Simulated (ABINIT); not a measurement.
# Quasiparticle gap of PbSe (Clausthalite) in ABINIT, part 2 of 3

Wanted: ground state, empty states, screening and self-energy for PbSe (Clausthalite).

ABINIT 10.8.3; PBE and many-body steps on it, plane waves. Known limits of the many-body steps: not at the basis limit; model gap, bands may invert with spin-orbit coupling; screening runs away on this mesh; no spin-orbit coupling; coarse k mesh.

So far. Step 2 (Ground state): The gap is direct, at (0.500, 0.000, 0.000).

## (3) Bands along the symmetry lines

Level of this step: DFT, PBE, plane waves, norm-conserving pseudopotentials (ABINIT).

Levels along a band path, at the cheap level, show where the edges lie and whether the meshes to come will hold them.

Contents of run.abi:

```
acell 3*1.0 Angstrom
rprim 
  -0.000000000000 3.060650000000 3.060650000000
  3.060650000000 -0.000000000000 3.060650000000
  3.060650000000 3.060650000000 -0.000000000000
ntypat 2
znucl 82 34
natom 2
typat 1 2
xred 
  0.000000000000 0.000000000000 0.000000000000
  0.500000000000 0.500000000000 0.500000000000
pp_dirpath "pseudos"
pseudos "Pb.upf, Se.upf"
ecut 48
iscf -2
irdden 1
kptopt 0
nkpt 50
kpt 
  0.00000000 0.00000000 0.00000000
  0.06250000 0.00000000 0.06250000
  0.12500000 0.00000000 0.12500000
  0.18750000 0.00000000 0.18750000
  0.25000000 0.00000000 0.25000000
  0.31250000 0.00000000 0.31250000
  0.37500000 0.00000000 0.37500000
  0.43750000 0.00000000 0.43750000
  0.50000000 0.00000000 0.50000000
  0.51562500 0.03125000 0.51562500
  0.53125000 0.06250000 0.53125000
  0.54687500 0.09375000 0.54687500
  0.56250000 0.12500000 0.56250000
  0.57812500 0.15625000 0.57812500
  0.59375000 0.18750000 0.59375000
  0.60937500 0.21875000 0.60937500
  0.62500000 0.25000000 0.62500000
  0.37500000 0.37500000 0.75000000
  0.32812500 0.32812500 0.65625000
  0.28125000 0.28125000 0.56250000
  0.23437500 0.23437500 0.46875000
  0.18750000 0.18750000 0.37500000
  0.14062500 0.14062500 0.28125000
  0.09375000 0.09375000 0.18750000
  0.04687500 0.04687500 0.09375000
  0.00000000 0.00000000 0.00000000
  0.06250000 0.06250000 0.06250000
  0.12500000 0.12500000 0.12500000
  0.18750000 0.18750000 0.18750000
  0.25000000 0.25000000 0.25000000
  0.31250000 0.31250000 0.31250000
  0.37500000 0.37500000 0.37500000
  0.43750000 0.43750000 0.43750000
  0.50000000 0.50000000 0.50000000
  0.50000000 0.46875000 0.53125000
  0.50000000 0.43750000 0.56250000
  0.50000000 0.40625000 0.59375000
  0.50000000 0.37500000 0.62500000
  0.50000000 0.34375000 0.65625000
  0.50000000 0.31250000 0.68750000
  0.50000000 0.28125000 0.71875000
  0.50000000 0.25000000 0.75000000
  0.50000000 0.21875000 0.71875000
  0.50000000 0.18750000 0.68750000
  0.50000000 0.15625000 0.65625000
  0.50000000 0.12500000 0.62500000
  0.50000000 0.09375000 0.59375000
  0.50000000 0.06250000 0.56250000
  0.50000000 0.03125000 0.53125000
  0.50000000 0.00000000 0.50000000
istwfk *1
nband 30
nbdbuf 2
tolwfr 1e-08
nstep 40
prtwf 0
prtvol 0
indata_prefix "in"
outdata_prefix "out"
tmpdata_prefix "tmp"
```

On the command line:

```bash
OMP_NUM_THREADS=1 mpirun -n 8 abinit run.abi > log
```

Numbers of over 12 decimals in the logs are rounded to 6 here.

The log of the run:

```text
.Version 10.8.3 of ABINIT. v10.8.2 released Aug 2026.

 Symmetries : space group Fm -3 m (#225); Bravais cF (face-center cubic)
[... echo of the input left out ...]
== DATASET  1 ==================================================================
-   mpi_nproc: 8, omp_nthreads: 1 (-1 if OMP is not activated)

--- !DatasetInfo
iteration_state: {dtset: 1, }
dimensions: {natom: 2, nkpt: 50, mband: 30, nsppol: 1, nspinor: 1, nspden: 1, mpw: 6183, }
cutoff_energies: {ecut:  48.0, pawecutdg:  -1.0, }
electrons: {nelect:   4.60000000E+01, charge:   0.00000000E+00, occopt:   1.00000000E+00, tsmear:   1.00000000E-02, }

 Real(R)+Recip(G) space primitive vectors, cartesian coordinates (Bohr,Bohr^-1):
 R(1)=  0.0000000  5.7837903  5.7837903  G(1)= -0.0864485  0.0864485  0.0864485
 R(2)=  5.7837903  0.0000000  5.7837903  G(2)=  0.0864485 -0.0864485  0.0864485
 R(3)=  5.7837903  5.7837903  0.0000000  G(3)=  0.0864485  0.0864485 -0.0864485
 Unit cell volume ucvol=  3.8696136E+02 bohr^3
 Angles (23,13,12)=  6.00000000E+01  6.00000000E+01  6.00000000E+01 degrees

 getcut: wavevector=  0.0000  0.0000  0.0000  ngfft=  54  54  54
         ecut(hartree)=     48.000   => boxcut(ratio)=   2.11753

--- Pseudopotential description ------------------------------------------------
- Pb Generated using ONCVPSP code by D. R. Hamann
- 82.00000  22.00000  220131                  znucl, zion, pspdat
12 -101130 3 -1 1692                          pspcod,pspxc,lmax,lloc,mmax
     nproj     2     2     2     1
  pspatm : epsatm=   27.21822286
         --- l  ekb(1:nproj) -->
             0   15.655587    1.914583
             1    7.187683    1.168328
             2    3.424574    0.432546
             3    9.337611
 pspatm: atomic psp has been read  and splines computed

- Se Generated using ONCVPSP code by D. R. Hamann
- 34.00000  24.00000  171031                  znucl, zion, pspdat
12 -101130 2 -1 1214                          pspcod,pspxc,lmax,lloc,mmax
     nproj     2     2     2     0
  pspatm : epsatm=   25.39064422
         --- l  ekb(1:nproj) -->
[...]
pspatm: atomic psp has been read  and splines computed

--------------------------------------------------------------------------------

================================================================================
 prteigrs : about to open file out_EIG
 Non-SCF case, kpt    1 (  0.00000  0.00000  0.00000), residuals and eigenvalues=
  5.28E-09  2.94E-09  4.59E-09  7.13E-09  3.34E-09  3.19E-09  4.64E-09  8.17E-09
  1.59E-09  3.18E-09  3.20E-09  6.87E-09  5.31E-09  3.26E-09  2.69E-09  3.77E-09
  5.36E-09  6.29E-09  4.67E-09  9.21E-09  4.33E-09  4.77E-09  8.54E-09  4.72E-09
  4.73E-09  3.09E-09  7.56E-09  6.58E-09  4.01E-09  1.29E-04
 -7.3654E+00 -5.1410E+00 -5.1410E+00 -5.1410E+00 -4.8710E+00 -2.7281E+00
 -2.7281E+00 -2.7281E+00 -1.4721E+00 -1.4721E+00 -1.4720E+00 -1.4720E+00
[...]
Non-SCF case, kpt    2 (  0.06250  0.00000  0.06250), residuals and eigenvalues=
[...]
Non-SCF case, kpt    3 (  0.12500  0.00000  0.12500), residuals and eigenvalues=
[...]
Non-SCF case, kpt   49 (  0.50000  0.03125  0.53125), residuals and eigenvalues=
[...]
Non-SCF case, kpt   50 (  0.50000  0.00000  0.50000), residuals and eigenvalues=
[...]
--- !ResultsGS
iteration_state: {dtset: 1, }
comment   : Summary of ground state results
lattice_vectors:
- [ -0.0000000,   5.7837903,   5.7837903, ]
- [  5.7837903,  -0.0000000,   5.7837903, ]
- [  5.7837903,   5.7837903,  -0.0000000, ]
lattice_lengths: [   8.17951,    8.17951,    8.17951, ]
lattice_angles: [ 60.000,  60.000,  60.000, ] # degrees, (23, 13, 12)
lattice_volume:   3.8696136E+02
convergence: {deltae:  0.000E+00, res2:  0.000E+00, residm:  9.961E-09, diffor:  0.000E+00, }
etotal    :  -5.48090736E+02
entropy   :   0.00000000E+00
fermie    :   2.64444545E-01
cartesian_stress_tensor: null
pressure_GPa: null
xred      :
- [  0.0000E+00,   0.0000E+00,   0.0000E+00, Pb]
- [  5.0000E-01,   5.0000E-01,   5.0000E-01, Se]
cartesian_forces: null
force_length_stats: {min: null, max: null, mean: null, }

 Integrated electronic density in atomic spheres:
 ------------------------------------------------
 Atom  Sphere_radius  Integrated_density
[...]
================================================================================

 ----iterations are completed or convergence reached----

 Mean square residual over all n,k,spin=   46.666E-10; max=  99.608E-10
 reduced coordinates (array xred) for    2 atoms
       0.000000000000      0.000000000000      0.000000000000
       0.500000000000      0.500000000000      0.500000000000

 cartesian coordinates (angstrom) at end:
    1      0.000000     0.000000     0.000000
    2      3.060650     3.060650     3.060650
 length scales=  1.889726125908  1.889726125908  1.889726125908 bohr
              =  1.000000000000  1.000000000000  1.000000000000 angstroms
 prteigrs : about to open file out_EIG
 Eigenvalues (hartree) for nkpt=  50  k points:
 kpt#   1, nband= 30, wtk=  1.00000, kpt=  0.0000  0.0000  0.0000 (reduced coord)
[...]
kpt#   2, nband= 30, wtk=  1.00000, kpt=  0.0625  0.0000  0.0625 (reduced coord)
[...]
kpt#   3, nband= 30, wtk=  1.00000, kpt=  0.1250  0.0000  0.1250 (reduced coord)
[...]
kpt#  49, nband= 30, wtk=  1.00000, kpt=  0.5000  0.0313  0.5313 (reduced coord)
[...]
0.46507    0.47188    0.48588    0.68379    0.69676    0.71159
 kpt#  50, nband= 30, wtk=  1.00000, kpt=  0.5000  0.0000  0.5000 (reduced coord)
[...]
-1.47209   -1.47209   -1.47202   -1.47201   -1.47201   -0.35896   -0.35508   -0.35358
  -0.35278   -0.35278   -0.18255   -0.00689    0.08147    0.14569    0.14569    0.40055
   0.47069    0.47069    0.48669    0.68144    0.69270    0.73170

== END DATASET(S) ==============================================================
================================================================================

 -outvars: echo values of variables after computation  --------
            nband          30
             nkpt          50
          spgroup         225
 [... the other variables as echoed above ...]

 Calculation completed.
```

Wall time 51 s (8 MPI ranks of Arm Neoverse N1, shared host); peak memory 0.7 GiB.

This step gave:

```yaml
gap: 0.2961 eV
k_of_the_valence_top: 0.5, 0.5, 0.5
k_of_the_conduction_bottom: 0.5, 0.5, 0.5
least_direct_gap: 0.2961 eV
```

The gap is 0.296 eV, as in the run before at this level.

The electronic bands at the labelled points (eV, zero at the top of the highest filled band):

```
    point  band 20  band 21  band 22  band 23  band 24  band 25  band 26  band 27
        Γ    -6.31    -1.88    -1.88    -1.88     4.71     4.71     4.71     6.53
        X    -7.38    -4.98    -3.23    -3.23     3.70     5.61     5.61     6.05
        U    -8.04    -4.57    -2.72    -2.39     3.40     4.02     5.44     5.84
jump to K    -8.04    -4.57    -2.72    -2.39     3.40     4.02     5.44     5.84
        Γ    -6.31    -1.88    -1.88    -1.88     4.71     4.71     4.71     6.53
        L    -8.80    -1.47    -1.47     0.00     0.30     1.70     1.70     8.55
        W    -8.02    -4.23    -4.23    -0.79     1.89     4.95     4.95     7.74
        X    -7.38    -4.98    -3.23    -3.23     3.70     5.61     5.61     6.05
```

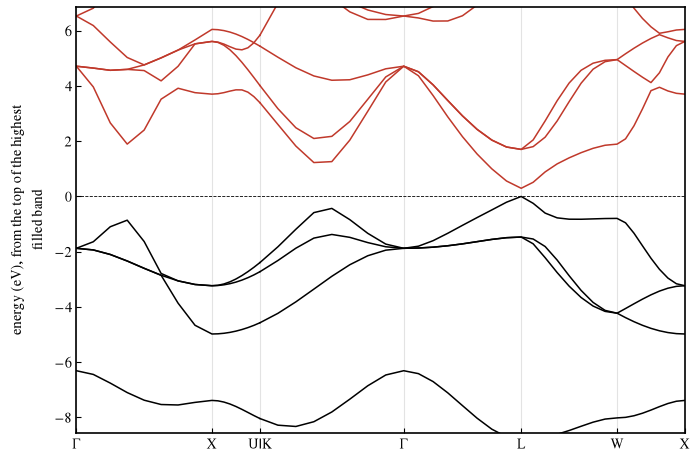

Electronic bands along the path; lines of filled and empty bands in two colours.

## (4) Empty states on the mesh, 4×4×4 mesh, 167 bands

The sums over transitions need many empty states on a uniform mesh; this step solves for them.

Contents of run.abi:

```
acell 3*1.0 Angstrom
rprim 
  -0.000000000000 3.060650000000 3.060650000000
  3.060650000000 -0.000000000000 3.060650000000
  3.060650000000 3.060650000000 -0.000000000000
ntypat 2
znucl 82 34
natom 2
typat 1 2
xred 
  0.000000000000 0.000000000000 0.000000000000
  0.500000000000 0.500000000000 0.500000000000
pp_dirpath "pseudos"
pseudos "Pb.upf, Se.upf"
ecut 48
ngkpt 4 4 4
nshiftk 1
shiftk 0 0 0
kptopt 1
chksymbreak 0
iscf -2
irdden 1
istwfk *1
nband 167
nbdbuf 14
tolwfr 1e-09
nstep 60
prtvol 0
indata_prefix "in"
outdata_prefix "out"
tmpdata_prefix "tmp"
```

The log of the run:

```text
.Version 10.8.3 of ABINIT. v10.8.2 released Aug 2026.

 Symmetries : space group Fm -3 m (#225); Bravais cF (face-center cubic)
[... echo of the input left out ...]
== DATASET  1 ==================================================================
-   mpi_nproc: 8, omp_nthreads: 1 (-1 if OMP is not activated)

--- !DatasetInfo
iteration_state: {dtset: 1, }
dimensions: {natom: 2, nkpt: 8, mband: 167, nsppol: 1, nspinor: 1, nspden: 1, mpw: 6183, }
cutoff_energies: {ecut:  48.0, pawecutdg:  -1.0, }
electrons: {nelect:   4.60000000E+01, charge:   0.00000000E+00, occopt:   1.00000000E+00, tsmear:   1.00000000E-02, }

 Real(R)+Recip(G) space primitive vectors, cartesian coordinates (Bohr,Bohr^-1):
 R(1)=  0.0000000  5.7837903  5.7837903  G(1)= -0.0864485  0.0864485  0.0864485
 R(2)=  5.7837903  0.0000000  5.7837903  G(2)=  0.0864485 -0.0864485  0.0864485
 R(3)=  5.7837903  5.7837903  0.0000000  G(3)=  0.0864485  0.0864485 -0.0864485
 Unit cell volume ucvol=  3.8696136E+02 bohr^3
 Angles (23,13,12)=  6.00000000E+01  6.00000000E+01  6.00000000E+01 degrees

 getcut: wavevector=  0.0000  0.0000  0.0000  ngfft=  54  54  54
         ecut(hartree)=     48.000   => boxcut(ratio)=   2.11753

--- Pseudopotential description ------------------------------------------------
- Pb Generated using ONCVPSP code by D. R. Hamann
- 82.00000  22.00000  220131                  znucl, zion, pspdat
12 -101130 3 -1 1692                          pspcod,pspxc,lmax,lloc,mmax
     nproj     2     2     2     1
  pspatm : epsatm=   27.21822286
         --- l  ekb(1:nproj) -->
             0   15.655587    1.914583
             1    7.187683    1.168328
             2    3.424574    0.432546
             3    9.337611
 pspatm: atomic psp has been read  and splines computed

- Se Generated using ONCVPSP code by D. R. Hamann
- 34.00000  24.00000  171031                  znucl, zion, pspdat
12 -101130 2 -1 1214                          pspcod,pspxc,lmax,lloc,mmax
     nproj     2     2     2     0
  pspatm : epsatm=   25.39064422
         --- l  ekb(1:nproj) -->
[...]
pspatm: atomic psp has been read  and splines computed

--------------------------------------------------------------------------------

================================================================================
 prteigrs : about to open file out_EIG
 Non-SCF case, kpt    1 (  0.00000  0.00000  0.00000), residuals and eigenvalues=
  6.84E-10  9.76E-11  9.93E-11  9.38E-11  5.48E-10  1.71E-10  2.35E-10  1.83E-10
  2.42E-10  5.91E-10  3.78E-10  3.15E-10  5.15E-10  5.61E-10  3.49E-10  4.78E-10
  1.24E-10  1.07E-10  3.09E-10  5.00E-10  3.92E-10  1.62E-10  3.11E-10  2.33E-10
[...]
1.74E-09  3.68E-08  1.08E-07  3.73E-07  1.10E-06  1.01E-04  3.45E-04
 -7.3654E+00 -5.1410E+00 -5.1410E+00 -5.1410E+00 -4.8710E+00 -2.7281E+00
 -2.7281E+00 -2.7281E+00 -1.4721E+00 -1.4721E+00 -1.4720E+00 -1.4720E+00
 -1.4720E+00 -3.5442E-01 -3.5442E-01 -3.5442E-01 -3.5427E-01 -3.5427E-01
[...]
3.4891E+00  3.5515E+00  3.5515E+00  3.5515E+00  3.5537E+00  3.5895E+00
  3.5895E+00  3.5895E+00  3.6434E+00  3.6477E+00  3.6477E+00  3.6477E+00
  3.7192E+00  3.7192E+00  3.7192E+00  3.8098E+00  3.8104E+00
 prteigrs : prtvol=0 or 1, do not print more k-points.

--- !ResultsGS
iteration_state: {dtset: 1, }
comment   : Summary of ground state results
lattice_vectors:
- [ -0.0000000,   5.7837903,   5.7837903, ]
- [  5.7837903,  -0.0000000,   5.7837903, ]
- [  5.7837903,   5.7837903,  -0.0000000, ]
lattice_lengths: [   8.17951,    8.17951,    8.17951, ]
lattice_angles: [ 60.000,  60.000,  60.000, ] # degrees, (23, 13, 12)
lattice_volume:   3.8696136E+02
convergence: {deltae:  0.000E+00, res2:  0.000E+00, residm:  9.954E-10, diffor:  0.000E+00, }
etotal    :  -5.48090736E+02
entropy   :   0.00000000E+00
fermie    :   2.64444545E-01
cartesian_stress_tensor: null
pressure_GPa: null
xred      :
- [  0.0000E+00,   0.0000E+00,   0.0000E+00, Pb]
- [  5.0000E-01,   5.0000E-01,   5.0000E-01, Se]
cartesian_forces: null
force_length_stats: {min: null, max: null, mean: null, }

 Integrated electronic density in atomic spheres:
 ------------------------------------------------
 Atom  Sphere_radius  Integrated_density
[...]
================================================================================

 ----iterations are completed or convergence reached----

 Mean square residual over all n,k,spin=   38.745E-11; max=  99.537E-11
 reduced coordinates (array xred) for    2 atoms
       0.000000000000      0.000000000000      0.000000000000
       0.500000000000      0.500000000000      0.500000000000

 cartesian coordinates (angstrom) at end:
    1      0.000000     0.000000     0.000000
    2      3.060650     3.060650     3.060650
 length scales=  1.889726125908  1.889726125908  1.889726125908 bohr
              =  1.000000000000  1.000000000000  1.000000000000 angstroms
 prteigrs : about to open file out_EIG
 Eigenvalues (hartree) for nkpt=   8  k points:
 kpt#   1, nband=167, wtk=  0.01563, kpt=  0.0000  0.0000  0.0000 (reduced coord)
[...]
3.42566    3.42566    3.45468    3.45469    3.45469    3.48906    3.48906    3.55154
   3.55154    3.55154    3.55374    3.58952    3.58952    3.58952    3.64336    3.64766
   3.64766    3.64766    3.71922    3.71922    3.71922    3.80979    3.81038
 prteigrs : prtvol=0 or 1, do not print more k-points.

== END DATASET(S) ==============================================================
================================================================================

 -outvars: echo values of variables after computation  --------
            nband         167
             nkpt           8
          spgroup         225
 [... the other variables as echoed above ...]

 Calculation completed.
```

Wall time 71 s (8 MPI ranks); peak memory 0.79 GiB.

This step gave:

* gap: 0.2961 eV
* k of the valence top: 0.5, 0, 0
* k of the conduction bottom: 0.5, 0, 0
* least direct gap: 0.2961 eV
* k points computed: 8
* lowest point of the top converged band, above the valence top: 89.4465 eV

On this mesh the gap is 0.296 eV.

## (5) Screening, 4×4×4 mesh, 153 bands, screening to 163.3 eV

The RPA dielectric matrix is built and inverted for each q.

This step: RPA screening on PBE, plane waves, norm-conserving pseudopotentials.

Changes to run.abi since step 4:

```diff
@@ -20,10 +20,11 @@
 chksymbreak 0
-iscf -2
-irdden 1
 istwfk *1
-nband 167
-nbdbuf 14
-tolwfr 1e-09
-nstep 60
-prtvol 0
+occopt 1
+irdwfk 1
+optdriver 3
+nband 153
+ecuteps 6
+inclvkb 2
+awtr 1
+symchi 1
 indata_prefix "in"
```

The log of the run:

```text
.Version 10.8.3 of ABINIT. v10.8.2 released Aug 2026.

 Symmetries : space group Fm -3 m (#225); Bravais cF (face-center cubic)
[... echo of the input left out ...]
== DATASET  1 ==================================================================
-   mpi_nproc: 8, omp_nthreads: 1 (-1 if OMP is not activated)

--- !DatasetInfo
iteration_state: {dtset: 1, }
dimensions: {natom: 2, nkpt: 8, mband: 153, nsppol: 1, nspinor: 1, nspden: 1, mpw: 6183, }
cutoff_energies: {ecut:  48.0, pawecutdg:  -1.0, }
electrons: {nelect:   4.60000000E+01, charge:   0.00000000E+00, occopt:   1.00000000E+00, tsmear:   1.00000000E-02, }

 SCREENING: Calculation of the susceptibility and dielectric matrices

 Based on a program developped by R.W. Godby, V. Olevano, G. Onida, and L. Reining.
 Incorporated in ABINIT by V. Olevano, G.-M. Rignanese, and M. Torrent.
.Using double precision arithmetic ; gwpc =  8

[... cell and pseudopotentials left out ...]
--------------------------------------------------------------------------------

 ==== K-mesh for the wavefunctions ====
 Number of points in the irreducible wedge :     8
[... list of points left out ...]
 Together with 48 symmetry operations and time-reversal symmetry
 yields    64 points in the full Brillouin Zone.

 ==== Q-mesh for the screening function ====
 Number of points in the irreducible wedge :     8
[... list of points left out ...]
 Together with 48 symmetry operations and time-reversal symmetry
 yields    64 points in the full Brillouin Zone.

 setmesh: FFT mesh size selected  =    36x   36x   36
          total number of points  =        46656

 vcoul_init : cutoff-mode = AUXILIARY_FUNCTION
 q-points for optical limit:   1
     1)      0.000010    0.000020    0.000030

- screening: taking advantage of time-reversal symmetry
- Maximum band index for partially occupied states nbvw = 23
- Remaining bands to be divided among processors   nbcw = 130
- Number of bands treated by each node ~16

 Number of electrons calculated from density =   46.0000; Expected =   46.0000
 average of density, n =  0.118875
 r_s =    1.2617
 omega_plasma =   33.2584 [eV]

 calculating chi0 at frequencies [eV] :
  1    0.000000E+00    0.000000E+00
  2    0.000000E+00    3.325835E+01

--------------------------------------------------------------------------------
  q-point number  1        q = ( 0.000000, 0.000000, 0.000000) [r.l.u.]
--------------------------------------------------------------------------------
[... chi0 elements left out ...]
 For q-point:  0.000010 0.000020 0.000030
  dielectric constant = 107.1401
  dielectric constant without local fields = 117.0359

  Average fulfillment of the sum rule on Im[epsilon] for q-point    1 :     56.95  [%]
[... wings left out ...]
  q-point number  2        q = ( 0.250000, 0.000000, 0.000000) [r.l.u.]
--------------------------------------------------------------------------------
[... chi0 elements left out ...]
  Average fulfillment of the sum rule on Im[epsilon] for q-point    2 :     65.40  [%]

 [... 6 further q-points ...]
```

The job ended after 2.3 min (8 MPI ranks; peak memory 3 GiB; 19 min of CPU time).

Numbers from this step:

```
ε∞ with local fields, on this mesh, along the program's q direction : 107.1
the same without local fields                                       : 117.0
plasma frequency                                                    : 33.26 eV
plane waves in the screening matrix                                 : 283
```

Local fields lower ε∞ by 8 %. The value itself is an artefact of the mesh, where one narrow direct gap carries too much weight.

[end of part 2 of 3]

[Paths, hosts, dates, memory and timing lines, banners, echoed tables and standing remarks are left out of the program output.]

[Logs are printed without paths, hosts, clocks, repeated set-up lines and the standing remarks that a program may print on its own settings, such as how far it seeks lower states.]

[Runs of the session that timed out or met a known fault of the program may be left out.]

[Hosts, paths, dates, database ids (printed as entryN), source tags and the programs' standing remarks are cut or masked in the printed files.]

[G0W0 gaps are taken among the corrected bands and points alone; a level outside them can change the order at an edge.]

[Where the unnamed code stands beside ABINIT at settings called matched, ABINIT's density can come from a denser mesh and the files from another edition; pairs whose starting gaps differed by over 0.03 eV were left out, so agreement reads better than it is.]
